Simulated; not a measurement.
**Cu5Sn6: single-point calculation**

The run: single-point calculation of Cu5Sn6 (slab, 11 atoms in the cell). Method and program: DFT, PBE, plane waves, PAW, Ueff = 5 eV on Cu d, no spin polarisation.

The structure derives from an entry of the Crystallography Open Database.

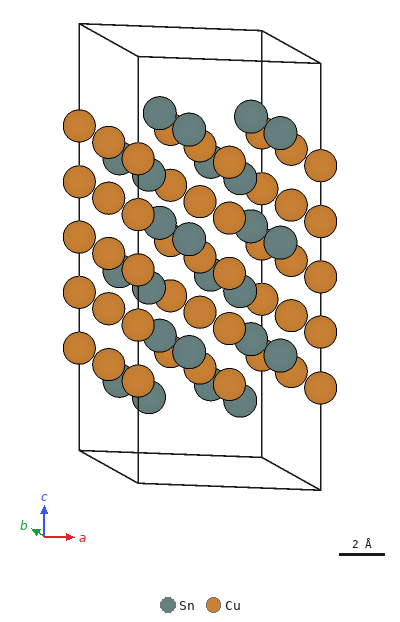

*The structure as given in the input (spheres-only view of the 2 × 2 repeat of the cell, with the vacuum cut short, seen slightly off an axis). An atom can appear more than once, as a periodic image.*

Input file:
```yaml
crystal:
  lattice:
    - [4.2006666619, 0.0, 0.0]
    - [-2.100333331, 3.6378840421, 0.0]
    - [0.0, 0.0, 27.6658187369]
  atoms:
    - { symbol: Sn, position: [0.3333333333, 0.6666666667, 0.2726273126] }
    - { symbol: Cu, position: [0.0, 0.0, 0.31570208] }
    - { symbol: Sn, position: [0.6666666667, 0.3333333333, 0.3584135965] }
    - { symbol: Cu, position: [0.0, 0.0, 0.4083585086] }
    - { symbol: Sn, position: [0.3333333333, 0.6666666667, 0.4543767334] }
    - { symbol: Cu, position: [0.0, 0.0, 0.5000000007] }
    - { symbol: Sn, position: [0.6666666667, 0.3333333333, 0.5456232664] }
    - { symbol: Cu, position: [0.0, 0.0, 0.5916414921] }
    - { symbol: Sn, position: [0.3333333333, 0.6666666667, 0.6415864031] }
    - { symbol: Cu, position: [0.0, 0.0, 0.6842979207] }
    - { symbol: Sn, position: [0.6666666667, 0.3333333333, 0.727372686] }
basis:
  ecutwfc: 420
kpoints:
  mp_grid: { grid: [11, 11, 1] }
hamiltonian:
  xc: pbe
  hubbard: { sites: [{ species: Cu, l: d, u_eff: 5.0 }], double_counting: fll }
scf:
  occupations: { method: gaussian, width: 0.1 }
  initial_density: { chi_scale: 0.3 }
output:
  forces: true
  eigenvalues: true
efield:
  axis: 3
  dipole_correction: true
  ramp_width: 0.04
```

Machine: 2 threads of Arm Neoverse V2, 24 GiB of memory available, shared host.

Launch command:
```bash
dft run input.yaml --threads 2 --pin off --max-ram 5120MiB --backend cpu --events-out ev --progress --plain --runs-dir out
```

Log:
```
Sn: projections on atomic orbitals take those of the free atom [Kr] 4d10 5s2 5p2, of charge +0.00 (hamiltonian.pseudopotentials.projection_atoms); the dataset's partial waves leave at most 5.0e-6 of an orbital's norm unspanned inside its sphere
Cu: projections on atomic orbitals take those of the free atom [Ne] 3s2 3p6 3d10 4s1, of charge +0.00 (hamiltonian.pseudopotentials.projection_atoms); the dataset's partial waves leave at most 2.0e-6 of an orbital's norm unspanned inside its sphere
Engine: dft, aarch64-unknown-linux-gnu
Pseudopotentials: kind: paw
Pseudopotential: Sn, paw, valence charge 14, recommended cutoff 420 eV (normal), Sn.paw
Pseudopotential: Cu, paw, valence charge 19, recommended cutoff 420 eV (normal), Cu.paw
Functional definition: PBE
  parameter kappa = 0.804
  parameter beta = 0.06672455060314922
  exchange = pbe_x(kappa = kappa, mu = beta*pi^2/3)
  correlation = pbe_c(beta = beta)
Crystal: 11 atoms, lattice volume = 422.776 Å³
Basis set: ecut = 420 eV, 8127 PW (Γ), exchange–correlation on 60×60×384 points (8 copies of the dense FFT grid, shifted against one another)
Bands: 108, of which v1, the nominal top of the filled ones, is band 90 counted from 1 (89 counted from 0)
Symmetry: 6 space group operations
k-points: 16 of 121 (time reversal used)
Non-local potential: Sn, projectors of the file, l = 0: 2, l = 1: 2, l = 2: 2, l = 3: 2
Non-local potential: Cu, projectors of the file, l = 0: 3, l = 1: 2, l = 2: 3, l = 3: 1
PAW form: soft (Blöchl's): semilocal exchange-correlation on the pseudo side does not see the compensation charge
PAW one-centre angular grid: Sn, 590 points (default); XC on 64 Gauss nodes
PAW one-centre angular grid: Cu, 590 points (default); XC on 64 Gauss nodes
Initial density: superposition of atomic densities (chi_scale 0.3, normalization cell, long waves kept (reshape's long-wave potential 0.49 eV rms))
Initial wavefunctions: pseudopotential atomic-orbital guess
Functional: x = pbe(κ = 0.804, μ = 0.2195149727645171), c = pbe(β = 0.06672455060314922)
SCF iter   1: F=—  HF=-69269.535609 eV  |F-HF|=—  |Δ(HF+E_count)|=         —  Δρ=3.99e-2  dr2=2.50e1  ethr=3.10e-3  p=0.000 e·Å  D=3.03e-9 V/Å  ΔV_dip=-0.00 eV  dr2_dipole=1.26e-7  V_vac-E_F(+/−)=6.19/6.19 eV  ⟨swp⟩=10.2  Hψ=8112  notcnv=0  defer=34
efield: sawtooth ramp at fractional position 0.9800 (placed from the atoms, in the widest stretch of the axis that holds none; the zero of the levels goes with the place), width 0.0400; the density the first Hamiltonian is built on has a dipole p = 0.000 e·Å; the dipole correction subtracts the counter field D = 3.03e-9 V/Å, which shifts the + side's vacuum level by -0.00 eV against the − side's; the planar-averaged density in the ramp window peaks in size at 8.7e-6 e/Å³
preconditioner: auto → LDOS  [metal: Δε(μ)=0.066 eV  Ē_g=15.445 eV  σ=0.100 eV  W_gap=0.35  n_scr=110 (ndim 8)  ℏωp=21.3 eV  f_vac=0.438  D(μ)=5.26/eV (n_scr^D=12)  β→1.0]
SCF iter   2: F=—  HF=-69271.864838 eV  |F-HF|=—  |Δ(HF+E_count)|=    2.33e0  Δρ=7.42e-2  dr2=1.60e1  ethr=3.10e-3  p=-0.000 e·Å  D=-2.00e-6 V/Å  ΔV_dip=0.00 eV  dr2_dipole=1.83e-9  V_vac-E_F(+/−)=4.91/4.91 eV  ⟨swp⟩=3.1  Hψ=3833  notcnv=0  defer=176
SCF iter   3: F=—  HF=-69267.633313 eV  |F-HF|=—  |Δ(HF+E_count)|=    4.23e0  Δρ=1.18e-2  dr2=1.62e0  ethr=3.10e-3  p=-0.000 e·Å  D=-3.86e-6 V/Å  ΔV_dip=0.00 eV  dr2_dipole=1.33e-8  V_vac-E_F(+/−)=4.78/4.78 eV  ⟨swp⟩=2.0  Hψ=3551  notcnv=0  defer=177
SCF iter   4: F=—  HF=-69267.449867 eV  |F-HF|=—  |Δ(HF+E_count)|=   1.83e-1  Δρ=4.99e-3  dr2=1.10e-1  ethr=9.06e-4  p=-0.000 e·Å  D=-1.50e-6 V/Å  ΔV_dip=0.00 eV  dr2_dipole=1.37e-10  V_vac-E_F(+/−)=4.32/4.32 eV  ⟨swp⟩=2.1  Hψ=2457  notcnv=0  defer=182
SCF iter   5: F=—  HF=-69267.461566 eV  |F-HF|=—  |Δ(HF+E_count)|=   1.17e-2  Δρ=6.97e-3  dr2=1.64e-1  ethr=6.17e-5  p=-0.000 e·Å  D=-6.02e-7 V/Å  ΔV_dip=0.00 eV  dr2_dipole=1.44e-8  V_vac-E_F(+/−)=4.25/4.25 eV  ⟨swp⟩=3.0  Hψ=3281  notcnv=0  defer=182
SCF iter   6: F=—  HF=-69267.431000 eV  |F-HF|=—  |Δ(HF+E_count)|=   3.06e-2  Δρ=8.58e-4  dr2=4.82e-3  ethr=6.17e-5  p=-0.000 e·Å  D=-6.81e-7 V/Å  ΔV_dip=0.00 eV  dr2_dipole=7.58e-10  V_vac-E_F(+/−)=4.25/4.25 eV  ⟨swp⟩=2.1  Hψ=2670  notcnv=0  defer=182
SCF iter   7: F=—  HF=-69267.430153 eV  |F-HF|=—  |Δ(HF+E_count)|=   8.47e-4  Δρ=2.31e-4  dr2=2.57e-4  ethr=2.69e-6  p=-0.000 e·Å  D=-3.69e-7 V/Å  ΔV_dip=0.00 eV  dr2_dipole=9.43e-11  V_vac-E_F(+/−)=4.23/4.23 eV  ⟨swp⟩=2.1  Hψ=2463  notcnv=0  defer=182
SCF iter   8: F=—  HF=-69267.430128 eV  |F-HF|=—  |Δ(HF+E_count)|=   2.52e-5  Δρ=1.63e-4  dr2=7.81e-5  ethr=1.43e-7  p=-0.000 e·Å  D=-1.70e-7 V/Å  ΔV_dip=0.00 eV  dr2_dipole=1.95e-9  V_vac-E_F(+/−)=4.23/4.23 eV  ⟨swp⟩=2.0  Hψ=2880  notcnv=0  defer=182
SCF iter   9: F=—  HF=-69267.429973 eV  |F-HF|=—  |Δ(HF+E_count)|=   1.55e-4  Δρ=2.78e-4  dr2=2.24e-4  ethr=4.36e-8  p=-0.000 e·Å  D=-9.47e-8 V/Å  ΔV_dip=0.00 eV  dr2_dipole=8.04e-9  V_vac-E_F(+/−)=4.23/4.23 eV  ⟨swp⟩=2.6  Hψ=3033  notcnv=0  defer=182  recentre
SCF iter  10: F=—  HF=-69267.429926 eV  |F-HF|=—  |Δ(HF+E_count)|=   4.73e-5  Δρ=4.60e-5  dr2=6.99e-6  ethr=4.36e-8  p=-0.000 e·Å  D=-7.61e-8 V/Å  ΔV_dip=0.00 eV  dr2_dipole=9.38e-11  V_vac-E_F(+/−)=4.23/4.23 eV  ⟨swp⟩=2.0  Hψ=2973  notcnv=0  defer=182
SCF iter  11: F=—  HF=-69267.429925 eV  |F-HF|=—  |Δ(HF+E_count)|=   5.88e-7  Δρ=1.13e-5  dr2=5.17e-7  ethr=3.90e-9  p=-0.000 e·Å  D=-3.24e-8 V/Å  ΔV_dip=0.00 eV  dr2_dipole=5.83e-11  V_vac-E_F(+/−)=4.23/4.23 eV  ⟨swp⟩=2.1  Hψ=2117  notcnv=0  defer=182
SCF iter  12: F=—  HF=-69267.429925 eV  |F-HF|=—  |Δ(HF+E_count)|=   2.21e-7  Δρ=1.87e-5  dr2=9.15e-7  ethr=5.59e-11  p=-0.000 e·Å  D=-1.12e-8 V/Å  ΔV_dip=0.00 eV  dr2_dipole=9.90e-10  V_vac-E_F(+/−)=4.23/4.23 eV  ⟨swp⟩=16.9  Hψ=9764  notcnv=0
SCF iter  13: F=—  HF=-69267.429925 eV  |F-HF|=—  |Δ(HF+E_count)|=   1.90e-7  Δρ=5.39e-6  dr2=1.17e-7  ethr=2.89e-10  p=-0.000 e·Å  D=-5.13e-9 V/Å  ΔV_dip=0.00 eV  dr2_dipole=3.37e-10  V_vac-E_F(+/−)=4.23/4.23 eV  ⟨swp⟩=2.0  Hψ=2956  notcnv=0
SCF iter  14: F=-69267.429925 eV  HF=-69267.429925 eV  |F-HF|=1.49e-8  |Δ(HF+E_count)|=   1.52e-8  Δρ=1.92e-6  dr2=1.68e-8  ethr=5.59e-11  p=-0.000 e·Å  D=-6.63e-9 V/Å  ΔV_dip=0.00 eV  dr2_dipole=4.83e-10  V_vac-E_F(+/−)=4.23/4.23 eV  ⟨swp⟩=7.1  Hψ=5892  notcnv=0
SCF 1 converged in 14 iterations: F = -69267.429925 eV  dr2 = 1.68e-8
  greatest PAW one-centre occupation: 1.000 electrons in one spin orbital (limit 2), on the Cu atom at site 3 (counted from 0), in its partial waves of l = 0
```

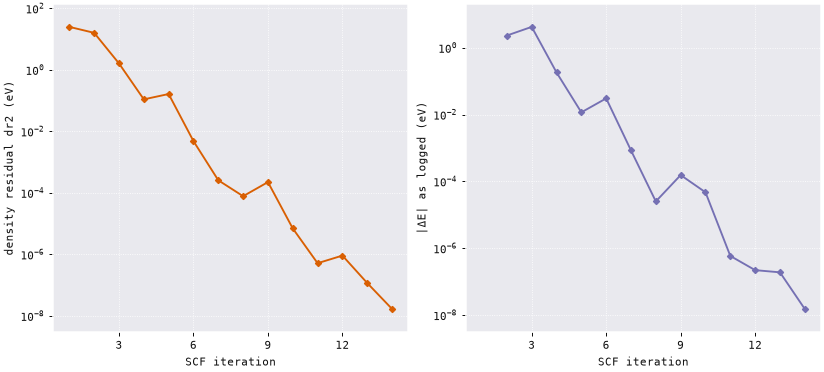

*Convergence of the self-consistent field: density residual dr2 and size of the energy change against the SCF iteration.*

The residual comes down, with one marked jump up, by a factor of about 3, at step 9.

```
SCF converged after 14 iterations
Free energy (F): -69267.429925 eV
Harris-Foulkes:  -69267.429925 eV  (|F-HF|=1.49e-8)
Internal energy: -69267.399911 eV  (E = F + TS)
E sigma→0 (E₀):  -69267.414918 eV
Entropy (-TS):   -0.030014 eV (-2.729 meV/atom)
Fermi energy:    4.374890 eV
Dipole field:    D = -0.000020 V/Å  (p = -0.000048 e·Å, saw-weighted, corrected)
Work function:   Φ+ = 4.2276 eV   Φ− = 4.2270 eV
Levels:          The Fermi level and band energies are counted from a zero that moves with the ramp; work functions are not
--- Per-component energies (eV) ---
  E_band       = -4054.615524
  E_kinetic    = 2622.703878
  E_local      = -250652.712030  (includes V_loc(G=0)·N_el)
  E_nonlocal   = 1787.508100
  E_hartree    = 123950.374111
  E_xc         = -2737.872111
  E_vxc        = -1147.127048  (∫ρ·V_xc dr)
  E_hubbard    = 2.225636  (on-site DFT+U / exact-exchange correction)
  E_vhub       = -118.265452  (the Hubbard potential's part of the band-sum identity)
  E_paw        = -33162.931196  (= ΣΔE_a)
  E_vpaw       = -4447.431444  (= ΣTr[D̂ρ^β])
  E_aug_tail   = 0.001464  (compensation charges beyond the density's cutoff)
  E_efield     = 0.000000  (sawtooth field / dipole correction)
  E_vefield    = 0.000000  (∫n·V_field dr)
  E_ewald      = 88923.302235
  E_smearing   = -0.030014  (= −TS)
  E_closure    = 0.000000  (closes the sum)
  Σ components = -69267.429925   (vs F -69267.429925, Δ=0.00e0)
--- Forces (eV/Å), atoms counted from 1 ---
  atom   1  Sn     0.00000000    -0.00000000     0.05574159
  atom   2  Cu     0.00000000    -0.00000000    -0.06206187
  atom   3  Sn     0.00000000    -0.00000000    -0.05638765
  atom   4  Cu     0.00000000    -0.00000000    -0.02131354
  atom   5  Sn    -0.00000000     0.00000000    -0.04943668
  atom   6  Cu     0.00000000    -0.00000000     0.00000481
  atom   7  Sn     0.00000000    -0.00000000     0.04942523
  atom   8  Cu    -0.00000000     0.00000000     0.02132156
  atom   9  Sn    -0.00000000     0.00000000     0.05638527
  atom  10  Cu     0.00000000     0.00000000     0.06206600
  atom  11  Sn    -0.00000000     0.00000000    -0.05573739
  max |Σ_I F_I| component: 7.33e-6 eV/Å
--- Band table (eV; the first three rows and the last of 16) ---
  k-point 0: bands = ["-107.7130", "-107.6451", "-107.6450", "-107.5203", "-107.5198", "-65.1186", "-65.1186", "-65.0813", "-65.0569", "-65.0569", "-65.0568", "-65.0568", "-64.9969", "-64.9968", "-64.9260", "-64.9260", "-64.9259", "-64.9259", "-64.8974", "-64.8944", "-16.9775", "-16.9775", "-16.9493", "-16.9464", "-16.9464", "-16.9256", "-16.9230", "-16.9230", "-16.9022", "-16.9022", "-16.8854", "-16.8854", "-16.8850", "-16.8850", "-16.8737", "-16.8737", "-16.8492", "-16.8492", "-16.8492", "-16.8492", "-16.7974", "-16.7973", "-16.7942", "-16.7942", "-16.7936", "-16.7936", "-16.7678", "-16.7678", "-16.7677", "-16.7677", "-5.9937", "-5.5818", "-4.9724", "-3.7419", "-2.4256", "-1.3168", "-1.1576", "-0.9873", "-0.9873", "-0.8265", "-0.7984", "-0.7984", "-0.7203", "-0.7203", "-0.6785", "-0.6785", "-0.5605", "-0.5605", "-0.5312", "-0.4074", "-0.3981", "-0.3981", "-0.3883", "-0.3883", "-0.2892", "-0.2892", "-0.2109", "-0.0581", "-0.0581", "0.1739", "0.1739", "2.7163", "3.6188", "4.9537", "5.9259", "5.9259", "6.3399", "6.3399", "6.3941", "6.7309", "6.7309", "6.7406", "6.7406", "7.0019", "7.0019", "7.0487", "7.0487", "7.6495", "8.0927", "8.3008", "8.3644", "8.6331", "8.7856", "9.0519", "9.4768", "9.6571", "10.0058", "10.1009"]
  k-point 1: bands = ["-107.7130", "-107.6451", "-107.6451", "-107.5203", "-107.5198", "-65.1186", "-65.1186", "-65.0813", "-65.0569", "-65.0569", "-65.0568", "-65.0568", "-64.9969", "-64.9968", "-64.9260", "-64.9260", "-64.9259", "-64.9259", "-64.8974", "-64.8944", "-16.9774", "-16.9772", "-16.9487", "-16.9462", "-16.9449", "-16.9268", "-16.9220", "-16.9219", "-16.9023", "-16.9017", "-16.8858", "-16.8855", "-16.8853", "-16.8848", "-16.8721", "-16.8720", "-16.8493", "-16.8493", "-16.8475", "-16.8475", "-16.7971", "-16.7970", "-16.7941", "-16.7936", "-16.7934", "-16.7928", "-16.7693", "-16.7692", "-16.7676", "-16.7674", "-5.8991", "-5.4886", "-4.8842", "-3.6719", "-2.3995", "-1.5830", "-1.1620", "-0.9784", "-0.8415", "-0.8265", "-0.7876", "-0.7845", "-0.7395", "-0.7151", "-0.6663", "-0.6256", "-0.5670", "-0.5583", "-0.5259", "-0.4219", "-0.4175", "-0.3660", "-0.3600", "-0.3058", "-0.2954", "-0.2792", "-0.1697", "-0.0616", "-0.0546", "0.1716", "0.1727", "2.7395", "3.6369", "4.7355", "4.8155", "5.2697", "5.2948", "5.6656", "5.7249", "6.1514", "6.2871", "6.5047", "6.7402", "6.9805", "7.0259", "7.4572", "7.4740", "7.8642", "8.4923", "8.5966", "8.9057", "9.1688", "9.2318", "9.3004", "9.4095", "9.6927", "9.9381", "10.0805"]
  k-point 2: bands = ["-107.7130", "-107.6451", "-107.6451", "-107.5203", "-107.5198", "-65.1186", "-65.1186", "-65.0813", "-65.0569", "-65.0569", "-65.0568", "-65.0568", "-64.9969", "-64.9968", "-64.9260", "-64.9260", "-64.9259", "-64.9259", "-64.8974", "-64.8944", "-16.9773", "-16.9763", "-16.9504", "-16.9421", "-16.9407", "-16.9302", "-16.9197", "-16.9189", "-16.9027", "-16.9005", "-16.8859", "-16.8857", "-16.8850", "-16.8846", "-16.8695", "-16.8695", "-16.8486", "-16.8485", "-16.8430", "-16.8429", "-16.7968", "-16.7965", "-16.7937", "-16.7934", "-16.7913", "-16.7906", "-16.7728", "-16.7727", "-16.7668", "-16.7667", "-5.6182", "-5.2129", "-4.6253", "-3.4765", "-2.3538", "-1.9173", "-1.1762", "-0.9659", "-0.8564", "-0.8534", "-0.8102", "-0.7896", "-0.7563", "-0.6859", "-0.6332", "-0.6058", "-0.5444", "-0.5404", "-0.4872", "-0.4343", "-0.3836", "-0.3360", "-0.3172", "-0.2527", "-0.1568", "-0.1293", "-0.0724", "-0.0303", "0.0040", "0.1681", "0.1688", "2.7660", "3.0641", "3.5113", "3.7126", "4.2109", "4.4621", "4.8630", "4.9367", "5.3342", "5.6248", "5.8764", "5.9965", "6.7719", "6.7794", "7.7811", "7.7990", "8.1740", "8.1979", "8.6802", "8.7820", "9.1416", "9.4586", "9.6898", "9.9137", "10.0780", "10.1808", "10.5722"]
  k-point 15: bands = ["-107.7132", "-107.6452", "-107.6451", "-107.5205", "-107.5199", "-65.1187", "-65.1187", "-65.0812", "-65.0569", "-65.0569", "-65.0569", "-65.0569", "-64.9969", "-64.9968", "-64.9260", "-64.9260", "-64.9259", "-64.9259", "-64.8974", "-64.8944", "-16.9897", "-16.9580", "-16.9515", "-16.9364", "-16.9280", "-16.9246", "-16.9218", "-16.9073", "-16.9059", "-16.9025", "-16.8948", "-16.8882", "-16.8696", "-16.8696", "-16.8665", "-16.8664", "-16.8347", "-16.8346", "-16.8303", "-16.8301", "-16.8074", "-16.8074", "-16.7877", "-16.7868", "-16.7831", "-16.7829", "-16.7791", "-16.7791", "-16.7689", "-16.7679", "-3.3202", "-3.1758", "-3.1539", "-3.0936", "-2.5576", "-2.5504", "-1.5769", "-1.0878", "-1.0825", "-1.0461", "-0.9682", "-0.9114", "-0.6402", "-0.6216", "-0.4342", "-0.4324", "-0.4251", "-0.3508", "-0.3487", "-0.3111", "-0.2529", "-0.2191", "-0.1875", "-0.1625", "-0.1575", "0.0235", "0.0718", "0.1629", "0.1986", "0.3020", "0.3512", "0.4662", "0.6011", "0.8006", "1.4998", "1.9531", "2.3589", "2.8019", "2.8055", "3.6146", "3.7527", "4.2097", "4.4821", "5.8602", "5.9424", "7.3490", "7.7250", "8.2094", "8.8055", "9.1092", "9.7237", "10.5518", "10.6956", "10.9864", "11.2440", "11.3287", "11.5899", "11.6726"]
Occupation matrices written to [file]
```

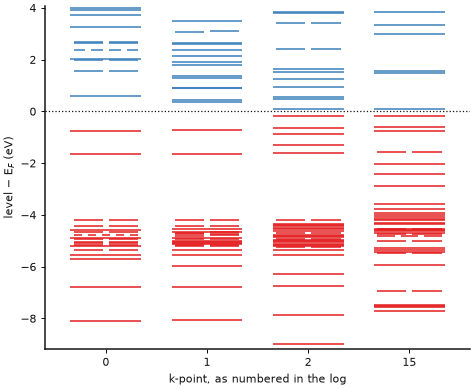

*Kohn–Sham levels near the Fermi level (dotted) at the few k-points that the log prints; levels within 0.02 eV of each other stand side by side.*

The system is metallic on the full mesh.

Summary:

- outcome: converged
- electrons treated: 179
- free energy: −69267.4299 eV
- Fermi energy: 4.375 eV
- gap on the k-point mesh: none (metallic)
- largest force (length of the vector): 0.062 eV/Å
- wall time: 84 s (CPU time 2.7 min)
- peak memory: 1.3 GiB

Notes:

Settings chosen away from the usual ones: scf.initial_density.chi_scale set to 0.3; hamiltonian.hubbard set to {"sites": [{"species": "Cu", "l": "d", "u_eff": 5.0}], "double_counting": "fll"}; kpoints.mp_grid.grid set to [11, 11, 1] (from [9, 9, 1]).
